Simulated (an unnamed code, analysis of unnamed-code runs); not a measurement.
# MgS2O7 (P-1), nudged elastic band: V_O hop (2.4 Å) (q = 0)

Aim: the barrier of one jump in MgS2O7 (P-1) at charge 0: V_O hop (2.4 Å). The model is a cell of 40 host atoms with 1 O taken out; O is the atom that moves.

Method: plane-wave PAW DFT, r2SCAN; nudged elastic band between two relaxed defect structures, in the unnamed code.

## (1) The structure

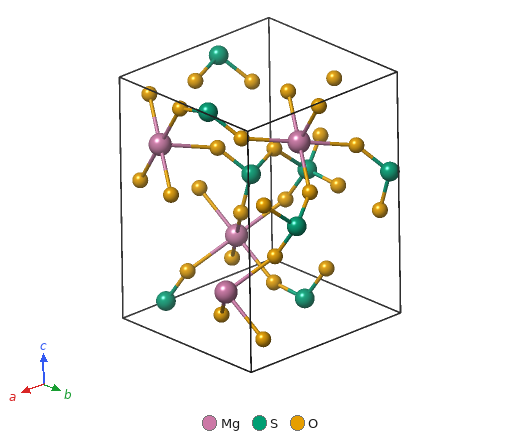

Start, viewed slightly off an axis; magnesium pink, sulfur teal, oxygen orange. Bonds to atoms that aren't drawn are left out. Some periodic images of atoms are drawn too.

The cell holds 39 atoms: 4 Mg, 8 S and 27 O. Its edges and angles: a = 7.348 Å, b = 9.577 Å, c = 8.238 Å, α = 89.4°, β = 95.5°, γ = 69.5°. It derives from MgS2O7 (space group P-1). Nearest the centre at fractional (0.298, 0.495, 0.234): S11 at 0.80 Å, O38 at 1.20 Å, O31 at 2.11 Å, O27 at 2.15 Å, S8 at 3.01 Å, O16 at 3.05 Å, Mg1 at 3.15 Å, Mg3 at 3.25 Å.

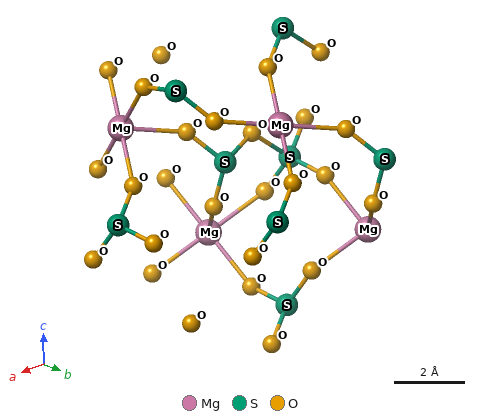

The atoms within 5 Å of the centre. Bonds to atoms that aren't drawn are left out.

The cell's shortest repeat is 7.3 Å.

## (2) Relaxation of the start point, charge 0

The ends come first: from an unrelaxed start the top is counted from too high an energy, and the barrier comes out too low. Small random displacements break the symmetry of the ideal sites, so that the defect can distort if it gains by it.

q0.start/input.yaml reads:

```yaml
crystal:
  lattice:
    - [2.98231534, 6.71506141, 0.00484048]
    - [-6.84051911, 6.70243075, -0.00247498]
    - [-0.68096731, -0.56105045, 8.19086911]
  atoms:
    - { symbol: Mg, position: [0.25, 0.25, 0.0] }
    - { symbol: Mg, position: [0.75, 0.75, 0.0] }
    - { symbol: Mg, position: [0.25, 0.75, 0.5] }
    - { symbol: Mg, position: [0.75, 0.25, 0.5] }
    - { symbol: S, position: [0.0734869, 0.56951709, 0.76626365] }
    - { symbol: S, position: [0.5734869, 0.06951709, 0.76626365] }
    - { symbol: S, position: [0.4265131, 0.93048291, 0.23373635] }
    - { symbol: S, position: [0.9265131, 0.43048291, 0.23373635] }
    - { symbol: S, position: [0.19047716, 0.05909694, 0.68894083] }
    - { symbol: S, position: [0.69047716, 0.55909694, 0.68894083] }
    - { symbol: S, position: [0.30952284, 0.44090306, 0.31105917] }
    - { symbol: S, position: [0.80952284, 0.94090306, 0.31105917] }
    - { symbol: O, position: [0.14487092, 0.41279251, 0.8150047] }
    - { symbol: O, position: [0.64487092, 0.91279251, 0.8150047] }
    - { symbol: O, position: [0.35512908, 0.08720749, 0.1849953] }
    - { symbol: O, position: [0.85512908, 0.58720749, 0.1849953] }
    - { symbol: O, position: [0.01027664, 0.66871573, 0.89727027] }
    - { symbol: O, position: [0.51027664, 0.16871573, 0.89727027] }
    - { symbol: O, position: [0.48972336, 0.83128427, 0.10272973] }
    - { symbol: O, position: [0.98972336, 0.33128427, 0.10272973] }
    - { symbol: O, position: [0.19816829, 0.609553, 0.66475229] }
    - { symbol: O, position: [0.69816829, 0.109553, 0.66475229] }
    - { symbol: O, position: [0.30183171, 0.890447, 0.33524771] }
    - { symbol: O, position: [0.80183171, 0.390447, 0.33524771] }
    - { symbol: O, position: [0.37931303, 0.09644891, 0.63776158] }
    - { symbol: O, position: [0.87931303, 0.59644891, 0.63776158] }
    - { symbol: O, position: [0.12068697, 0.40355109, 0.36223842] }
    - { symbol: O, position: [0.62068697, 0.90355109, 0.36223842] }
    - { symbol: O, position: [0.04334923, 0.14608129, 0.56304172] }
    - { symbol: O, position: [0.54334923, 0.64608129, 0.56304172] }
    - { symbol: O, position: [0.45665077, 0.35391871, 0.43695828] }
    - { symbol: O, position: [0.95665077, 0.85391871, 0.43695828] }
    - { symbol: O, position: [0.24115534, 0.8997168, 0.68004981] }
    - { symbol: O, position: [0.74115534, 0.3997168, 0.68004981] }
    - { symbol: O, position: [0.75884466, 0.1002832, 0.31995019] }
    - { symbol: O, position: [0.16211539, 0.10858857, 0.85301862] }
    - { symbol: O, position: [0.66211539, 0.60858857, 0.85301862] }
    - { symbol: O, position: [0.33788461, 0.39141143, 0.14698138] }
    - { symbol: O, position: [0.83788461, 0.89141143, 0.14698138] }
basis:
  ecutwfc: 500
  xc_grid: 2
hamiltonian:
  xc: r2scan
kpoints:
  mp_grid: { grid: [1, 1, 1] }
scf:
  occupations: { method: fixed }
  max_iter: 80
output:
  forces: true
relax:
  f_tol: 0.02
  max_steps: 70
  random_displacement: { amplitude: 0.03, seed: 5808 }
```

The run is started by

```console
$ dft run input.yaml --threads 4 --pin off --max-ram 7536MiB --backend cpu --events-out ev --progress --plain --runs-dir out
```

Numbers of over 12 decimals in the logs are rounded to 6 here.

Output:

```text
[... repeated set-up lines and file paths are left out, and long positions are rounded to six places ...]
The last accepted step is kept in <dir> (removed where the run ends without a failure and the disk answers)
Engine: dft, aarch64-unknown-linux-gnu
Pseudopotentials: kind: paw
Pseudopotential: Mg, paw, valence charge 10, recommended cutoff 500 eV (meta_gga), Mg.paw
Pseudopotential: S, paw, valence charge 6, recommended cutoff 500 eV (meta_gga), S.paw
Pseudopotential: O, paw, valence charge 6, recommended cutoff 500 eV (meta_gga), O.paw
Functional definition: r2SCAN
  parameter k0 = 0.174
  parameter k1 = 0.065
  parameter a1 = 4.9479
  exchange = r2scan_x(k0 = k0, k1 = k1, a1 = a1)
  correlation = r2scan_c
Crystal: 39 atoms, lattice volume = 540.017 Å³
Basis set: ecut = 500 eV, 13683 PW (Γ), exchange–correlation on 108×144×128 points (8 copies of the dense FFT grid, shifted against one another)
Bands: 164, of which v1, the nominal top of the filled ones, is band 125 counted from 1 (124 counted from 0)
Symmetry: 1 space group operations
k-points: 1
Non-local potential: Mg, projectors of the file, l = 0: 3, l = 1: 2, l = 2: 1
Non-local potential: S, projectors of the file, l = 0: 2, l = 1: 2, l = 2: 2
Non-local potential: O, projectors of the file, l = 0: 2, l = 1: 2, l = 2: 1
PAW form: soft (Blöchl's): semilocal exchange-correlation on the pseudo side does not see the compensation charge
PAW frozen core: Mg, regenerated for the run's functional (the file was generated under x = pbe(κ = 0.804, μ = 0.219515), c = pbe(β = 0.066725))
PAW frozen core: S, regenerated for the run's functional (the file was generated under x = pbe(κ = 0.804, μ = 0.219515), c = pbe(β = 0.066725))
PAW frozen core: O, regenerated for the run's functional (the file was generated under x = pbe(κ = 0.804, μ = 0.219515), c = pbe(β = 0.066725))
PAW one-centre angular grid: Mg, 302 points (default); XC on 224 Gauss nodes
PAW one-centre angular grid: S, 302 points (default); XC on 160 Gauss nodes
PAW one-centre angular grid: O, 302 points (default); XC on 160 Gauss nodes
Initial density: superposition of atomic densities (neutral atoms: chi_scale 0, normalization atom), corrected by the library's trained network
Initial wavefunctions: pseudopotential atomic-orbital guess
Functional: x = r2scan, c = r2scan; τ floored in thin density (d = 2e-4 eV/Å³)
SCF iter   1: F=—  HF=-30300.792554 eV  |F-HF|=—  |Δ(HF+E_count)|=         —  Δρ=9.67e-3  dr2=5.70e-1  dr2_τ=4.24e0  ethr=1.77e-3  ⟨swp⟩=5.0  Hψ=583  notcnv=0  defer=36
preconditioner: auto → Resta (q_TF=auto, 2.400 Å⁻¹)  ε∞=2.7  [insulator: Δε(μ)=5.517 eV  Ē_g=18.113 eV  n_scr=124 (ndim 8)  ℏωp=23.6 eV  f_vac=0.227  ε∞_Penn≈2.7]
SCF iter   2: F=—  HF=-30301.386404 eV  |F-HF|=—  |Δ(HF+E_count)|=   5.94e-1  Δρ=4.92e-3  dr2=6.81e-2  dr2_τ=1.51e-2  ethr=2.28e-4  ⟨swp⟩=3.0  Hψ=283  notcnv=0  defer=37
SCF iter   3: F=—  HF=-30301.374124 eV  |F-HF|=—  |Δ(HF+E_count)|=   1.23e-2  Δρ=1.57e-3  dr2=1.09e-2  dr2_τ=1.07e-3  ethr=2.72e-5  ⟨swp⟩=3.0  Hψ=242  notcnv=0  defer=32
automatic band count: iteration 3 solves 159 bands in place of 164: the levels show a gap, and the empty bands left out lie too high to hold charge; the band table lists the bands solved (type scf.n_extra_bands for more)
SCF iter   4: F=—  HF=-30301.372330 eV  |F-HF|=—  |Δ(HF+E_count)|=   1.79e-3  Δρ=4.57e-4  dr2=1.31e-3  dr2_τ=1.08e-4  ethr=4.38e-6  ⟨swp⟩=3.0  Hψ=234  notcnv=0  defer=32
SCF iter   5: F=—  HF=-30301.372251 eV  |F-HF|=—  |Δ(HF+E_count)|=   7.89e-5  Δρ=2.18e-4  dr2=2.50e-4  dr2_τ=3.12e-5  ethr=5.22e-7  ⟨swp⟩=2.0  Hψ=270  notcnv=0  defer=32
SCF iter   6: F=—  HF=-30301.372237 eV  |F-HF|=—  |Δ(HF+E_count)|=   1.42e-5  Δρ=8.44e-5  dr2=3.99e-5  dr2_τ=4.49e-6  ethr=1.00e-7  ⟨swp⟩=2.0  Hψ=237  notcnv=0  defer=32
SCF iter   7: F=-30301.372247 eV  HF=-30301.372245 eV  |F-HF|=1.35e-6  |Δ(HF+E_count)|=   8.72e-6  Δρ=2.37e-5  dr2=3.26e-6  dr2_τ=2.87e-7  ethr=4.00e-9  ⟨swp⟩=5.0  Hψ=534  notcnv=0
SCF 1 converged in 7 iterations: F = -30301.372247 eV  dr2 = 3.26e-6
  greatest PAW one-centre occupation: 1.000 electrons in one spin orbital (limit 2), on the Mg atom at site 3 (counted from 0), in its partial waves of l = 0
relax step   1: F+E_penalty+E_count = -30301.37224679 eV  Δ(F+E_penalty+E_count) = +0.000e0 eV  max|allowed force component| = 3.860e0 eV/Å  Δτ_max = 0.0000 Å  (7 SCF iters, dr2 threshold 1.00e-5 eV, accepted)
[... the SCF cycles and remarks between the steps are left out from here to the last step ...]
relax step   2: F+E_penalty+E_count = -30301.87209203 eV  Δ(F+E_penalty+E_count) = -4.998e-1 eV  max|allowed force component| = 2.587e0 eV/Å  Δτ_max = 0.0686 Å  (6 SCF iters, dr2 threshold 1.00e-4 eV, accepted)
relax step   3: F+E_penalty+E_count = -30302.17117281 eV  Δ(F+E_penalty+E_count) = -2.991e-1 eV  max|allowed force component| = 8.916e-1 eV/Å  Δτ_max = 0.2000 Å  (7 SCF iters, dr2 threshold 1.00e-4 eV, accepted)
relax step   4: F+E_penalty+E_count = -30302.31049795 eV  Δ(F+E_penalty+E_count) = -1.393e-1 eV  max|allowed force component| = 6.141e-1 eV/Å  Δτ_max = 0.1139 Å  (6 SCF iters, dr2 threshold 9.45e-5 eV, accepted)
relax step   5: F+E_penalty+E_count = -30302.33689794 eV  Δ(F+E_penalty+E_count) = -2.640e-2 eV  max|allowed force component| = 3.677e-1 eV/Å  Δτ_max = 0.0271 Å  (5 SCF iters, dr2 threshold 4.48e-5 eV, accepted)
relax step   6: F+E_penalty+E_count = -30302.35688995 eV  Δ(F+E_penalty+E_count) = -1.999e-2 eV  max|allowed force component| = 1.169e-1 eV/Å  Δτ_max = 0.0438 Å  (5 SCF iters, dr2 threshold 4.85e-5 eV, accepted)
relax step   7: F+E_penalty+E_count = -30302.35092901 eV  Δ(F+E_penalty+E_count) = +5.961e-3 eV  max|allowed force component| = 1.449e-1 eV/Å  Δτ_max = 0.0392 Å  (7 SCF iters, dr2 threshold 1.38e-6 eV, rejected (line search))
relax step   8: F+E_penalty+E_count = -30302.36045794 eV  Δ(F+E_penalty+E_count) = -3.568e-3 eV  max|allowed force component| = 1.077e-1 eV/Å  Δτ_max = 0.0196 Å  (8 SCF iters, accepted)
relax step   9: F+E_penalty+E_count = -30302.35961273 eV  Δ(F+E_penalty+E_count) = +8.452e-4 eV  max|allowed force component| = 1.919e-1 eV/Å  Δτ_max = 0.0219 Å  (7 SCF iters, dr2 threshold 1.17e-6 eV, rejected (line search))
relax step  10: F+E_penalty+E_count = -30302.36155248 eV  Δ(F+E_penalty+E_count) = -1.095e-3 eV  max|allowed force component| = 8.806e-2 eV/Å  Δτ_max = 0.0098 Å  (7 SCF iters, accepted)
relax step  11: F+E_penalty+E_count = -30302.36138018 eV  Δ(F+E_penalty+E_count) = +1.723e-4 eV  max|allowed force component| = 4.969e-2 eV/Å  Δτ_max = 0.0157 Å  (5 SCF iters, dr2 threshold 5.18e-6 eV, rejected (line search))
relax step  12: F+E_penalty+E_count = -30302.36183438 eV  Δ(F+E_penalty+E_count) = -2.819e-4 eV  max|allowed force component| = 5.778e-2 eV/Å  Δτ_max = 0.0044 Å  (7 SCF iters, accepted)
relax step  13: F+E_penalty+E_count = -30302.36101592 eV  Δ(F+E_penalty+E_count) = +8.185e-4 eV  max|allowed force component| = 3.122e-2 eV/Å  Δτ_max = 0.0250 Å  (7 SCF iters, dr2 threshold 1.44e-6 eV, rejected (line search))
SCF iter   1: F=—  HF=-30302.356367 eV  |F-HF|=—  |Δ(HF+E_count)|=         —  Δρ=1.63e-3  dr2=4.51e-3  dr2_τ=5.68e-2  ethr=1.86e-5  ⟨swp⟩=4.0  Hψ=340  notcnv=0  defer=32
automatic band count: iteration 1 solves 159 bands in place of 164: the levels show a gap, and the empty bands left out lie too high to hold charge; the band table lists the bands solved (type scf.n_extra_bands for more)
SCF iter   2: F=—  HF=-30302.361859 eV  |F-HF|=—  |Δ(HF+E_count)|=   5.49e-3  Δρ=8.98e-4  dr2=1.47e-3  dr2_τ=1.36e-4  ethr=1.80e-6  ⟨swp⟩=2.0  Hψ=272  notcnv=0  defer=32
SCF iter   3: F=—  HF=-30302.362086 eV  |F-HF|=—  |Δ(HF+E_count)|=   2.27e-4  Δρ=2.70e-4  dr2=2.75e-4  dr2_τ=5.57e-5  ethr=5.87e-7  ⟨swp⟩=2.0  Hψ=255  notcnv=0  defer=32
SCF iter   4: F=—  HF=-30302.362063 eV  |F-HF|=—  |Δ(HF+E_count)|=   2.31e-5  Δρ=6.92e-5  dr2=1.20e-5  dr2_τ=1.90e-6  ethr=1.10e-7  ⟨swp⟩=2.0  Hψ=231  notcnv=0  defer=30
SCF iter   5: F=—  HF=-30302.362008 eV  |F-HF|=—  |Δ(HF+E_count)|=   5.47e-5  Δρ=2.17e-5  dr2=1.78e-6  dr2_τ=2.00e-7  ethr=4.82e-9  ⟨swp⟩=2.0  Hψ=232  notcnv=0  defer=30
SCF iter   6: F=—  HF=-30302.362009 eV  |F-HF|=—  |Δ(HF+E_count)|=   1.30e-6  Δρ=1.26e-5  dr2=7.29e-7  dr2_τ=9.07e-8  ethr=7.11e-10  ⟨swp⟩=2.0  Hψ=238  notcnv=0  defer=30
SCF iter   7: F=-30302.362009 eV  HF=-30302.362009 eV  |F-HF|=1.50e-8  |Δ(HF+E_count)|=   5.79e-8  Δρ=3.20e-6  dr2=5.62e-8  dr2_τ=4.12e-9  ethr=4.00e-11  ⟨swp⟩=4.0  Hψ=630  notcnv=0
SCF 14 converged in 7 iterations: F = -30302.362009 eV  dr2 = 5.62e-8
relax step  14: F+E_penalty+E_count = -30302.36200943 eV  Δ(F+E_penalty+E_count) = -1.751e-4 eV  max|allowed force component| = 6.170e-3 eV/Å  Δτ_max = 0.0043 Å  (7 SCF iters, accepted)
SCF converged after 7 iterations
the last check of whether an eigenvalue changes by more than its tolerance under the output density was not made (final_scf_spared)
Free energy (F): -30302.362009 eV
Harris-Foulkes:  -30302.362009 eV  (|F-HF|=1.50e-8)
Internal energy: -30302.362009 eV  (E = F + TS)
E sigma→0 (E₀):  -30302.362009 eV
Fermi energy:    1.786155 eV
--- Per-component energies (eV) ---
  E_band       = -3017.933492
  E_kinetic    = 6048.206589
  E_local      = -24412.057124  (includes V_loc(G=0)·N_el)
  E_nonlocal   = 1875.164755
  E_hartree    = 9132.506306
  E_xc         = -2828.771434
  E_vxc        = -3800.011675  (∫ρ·V_xc dr)
  E_paw        = -10401.601658  (= ΣΔE_a)
  E_vpaw       = -1241.495989  (= ΣTr[D̂ρ^β])
  E_aug_tail   = 0.027956  (compensation charges beyond the density's cutoff)
  E_vtau       = 247.216975  (kinetic-family band-sum trace: ∫τ·v_τ [+ j·A + Jᵃ·Aᵃ] dr)
  E_ewald      = -9713.992028
  E_core_change = -1.845371  (= ΣΔE_core)
  E_smearing   = -0.000000  (= −TS)
  E_closure    = 0.000000  (closes the sum)
  Σ components = -30302.362009   (vs F -30302.362009, Δ=0.00e0)
--- Forces (eV/Å), atoms counted from 1 ---
  atom   1  Mg    -0.00081328    -0.00004553     0.00110517
  atom   2  Mg     0.00228145     0.00040528    -0.00054116
  atom   3  Mg    -0.00296941     0.00062318    -0.00079181
  atom   4  Mg    -0.00034518     0.00032992    -0.00065438
  atom   5  S      0.00216847     0.00040567    -0.00401691
  atom   6  S     -0.00284985     0.00007506    -0.00306350
  atom   7  S      0.00038432     0.00069478    -0.00466696
  atom   8  S     -0.00609473     0.00448170    -0.00403792
  atom   9  S     -0.00108062     0.00039180     0.00010540
  atom  10  S     -0.00124890    -0.00003717    -0.00050079
  atom  11  S     -0.00216604     0.00205910     0.00384143
  atom  12  S      0.00159149     0.00085303    -0.00106052
  atom  13  O     -0.00059270     0.00048127     0.00187838
  atom  14  O      0.00217174    -0.00072110    -0.00027405
  atom  15  O      0.00212183    -0.00043428     0.00216753
  atom  16  O      0.00018803    -0.00187790    -0.00001116
  atom  17  O     -0.00092535    -0.00105630     0.00153681
  atom  18  O      0.00113621     0.00136176    -0.00039986
  atom  19  O     -0.00201288     0.00030723     0.00279622
  atom  20  O      0.00069845     0.00021587    -0.00054274
  atom  21  O      0.00005556    -0.00190573     0.00144821
  atom  22  O     -0.00075566    -0.00064883     0.00124448
  atom  23  O      0.00083012    -0.00000524     0.00241920
  atom  24  O      0.00125839    -0.00262547     0.00228722
  atom  25  O      0.00033284     0.00247596     0.00017135
  atom  26  O     -0.00030807     0.00068254    -0.00019644
  atom  27  O      0.00339383    -0.00003350     0.00176809
  atom  28  O     -0.00011414    -0.00083665     0.00135597
  atom  29  O      0.00115105    -0.00172369    -0.00084024
  atom  30  O      0.00135680    -0.00063256    -0.00073609
  atom  31  O      0.00086353     0.00046608     0.00217154
  atom  32  O      0.00001196    -0.00062444    -0.00011591
  atom  33  O      0.00250977    -0.00118496     0.00010974
  atom  34  O     -0.00100285     0.00024598     0.00099421
  atom  35  O      0.00077412    -0.00061688     0.00016768
  atom  36  O     -0.00016838     0.00009261     0.00027666
  atom  37  O      0.00067260     0.00062824    -0.00065835
  atom  38  O      0.00066206    -0.00108496    -0.00488288
  atom  39  O     -0.00023333    -0.00055980     0.00218177
  max |Σ_I F_I| component: 2.93e-3 eV/Å
--- Relaxed structure (14 steps of the walk, 10 accepted, 0 SCFs on fresh bases) ---
  F+E_penalty+E_count = -30302.36200943 eV   max|allowed force component| = 6.170e-3 eV/Å
  atoms:
    - { symbol: Mg, position: [0.249695, 0.253565, 0.006868] }
    - { symbol: Mg, position: [0.750624, 0.745257, -0.002030] }
    - { symbol: Mg, position: [0.251497, 0.761522, 0.516624] }
    - { symbol: Mg, position: [0.750877, 0.249101, 0.496236] }
    - { symbol: S, position: [0.071096, 0.571134, 0.761716] }
    - { symbol: S, position: [0.575157, 0.071638, 0.771898] }
    - { symbol: S, position: [0.429947, 0.923471, 0.231880] }
    - { symbol: S, position: [0.928208, 0.430543, 0.237736] }
    - { symbol: S, position: [0.190662, 0.067911, 0.690143] }
    - { symbol: S, position: [0.689770, 0.558767, 0.682340] }
    - { symbol: S, position: [0.321269, 0.446507, 0.316428] }
    - { symbol: S, position: [0.814789, 0.930511, 0.310610] }
    - { symbol: O, position: [0.143113, 0.415780, 0.814041] }
    - { symbol: O, position: [0.641606, 0.914724, 0.818419] }
    - { symbol: O, position: [0.357410, 0.080693, 0.187776] }
    - { symbol: O, position: [0.855986, 0.586917, 0.181252] }
    - { symbol: O, position: [0.006731, 0.673795, 0.889468] }
    - { symbol: O, position: [0.510092, 0.170519, 0.902607] }
    - { symbol: O, position: [0.490941, 0.826806, 0.098803] }
    - { symbol: O, position: [0.993935, 0.330337, 0.106409] }
    - { symbol: O, position: [0.196925, 0.610070, 0.659856] }
    - { symbol: O, position: [0.702914, 0.110402, 0.673302] }
    - { symbol: O, position: [0.306511, 0.878445, 0.331008] }
    - { symbol: O, position: [0.787591, 0.393743, 0.325701] }
    - { symbol: O, position: [0.380841, 0.100825, 0.640767] }
    - { symbol: O, position: [0.877530, 0.596717, 0.632391] }
    - { symbol: O, position: [0.105581, 0.407873, 0.368325] }
    - { symbol: O, position: [0.625313, 0.894219, 0.360673] }
    - { symbol: O, position: [0.046780, 0.150623, 0.559910] }
    - { symbol: O, position: [0.542014, 0.644133, 0.554155] }
    - { symbol: O, position: [0.457577, 0.339857, 0.440107] }
    - { symbol: O, position: [0.964816, 0.835170, 0.430981] }
    - { symbol: O, position: [0.240571, 0.907464, 0.686143] }
    - { symbol: O, position: [0.741788, 0.399549, 0.675087] }
    - { symbol: O, position: [0.769775, 0.087983, 0.328804] }
    - { symbol: O, position: [0.157738, 0.119041, 0.852660] }
    - { symbol: O, position: [0.657416, 0.610703, 0.844943] }
    - { symbol: O, position: [0.340273, 0.393390, 0.149809] }
    - { symbol: O, position: [0.838292, 0.888385, 0.143805] }
```

Run time: 43 s. Hardware: 4 threads of Arm Neoverse V2, shared host; peak memory 0.76 GiB.

(Part 1 of 4 ends here.)

[Logs are printed without paths, hosts, clocks, repeated set-up lines and the standing remarks that a program may print on its own settings, such as how far it seeks lower states.]

[Hosts, paths, dates, database ids (printed as entryN), source tags and the programs' standing remarks are cut or masked in the printed files.]
